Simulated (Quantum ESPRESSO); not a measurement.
# Magnetism of MnGa₄ against volume

MnGa₄ (space group Im3̄m, No. 229), a = 5.544 Å. Three magnetic states were followed over a range of volumes, computed with PBE in Quantum ESPRESSO (a plane-wave cutoff of 544 eV and 8 × 8 × 8 k-points); the cell was scaled and nothing relaxed.

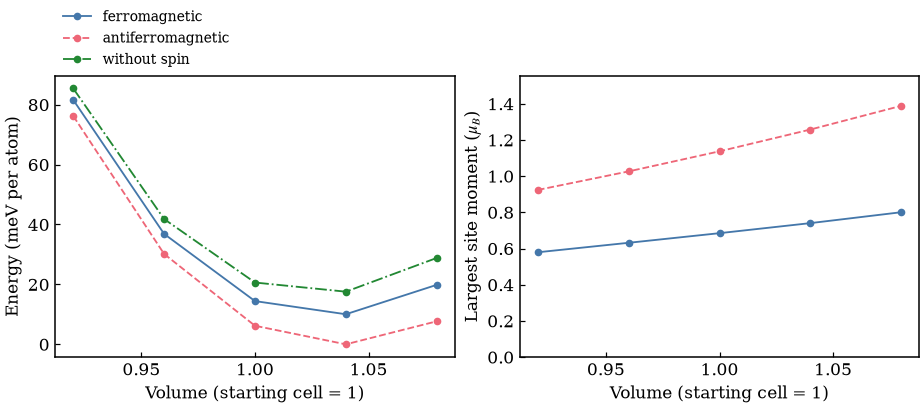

In the antiferromagnetic state all 8 magnetic neighbours at 4.80 Å are antiparallel. Of the states tried, the antiferromagnetic one is lowest at every volume. In the antiferromagnetic state the largest moment grows from 0.92 to 1.39 μB as the cell expands from 0.92 to 1.08. Whether the real crystal orders in this way isn't compared here. The cell is a computed one from the Materials Project, not a measured one.

Measured cost of this study's runs, whether or not they are used above (Quantum ESPRESSO's pw.x, SCF, MnGa4, cutoff 544.2 eV), all on 4 MPI ranks of Arm Neoverse V1, shared host:

| level | atoms | k-mesh | runs | wall time |
| --- | --- | --- | --- | --- |
| PBE, spin-polarised | 5 | 8×8×8 | 5 | 66 to 95 s each |
| PBE, spin-polarised | 10 | 4×8×8 | 5 | 5.1 to 7.3 min each |
| PBE | 5 | 8×8×8 | 5 | 33 to 52 s each |

[This study's Quantum ESPRESSO runs used version 7.5.]
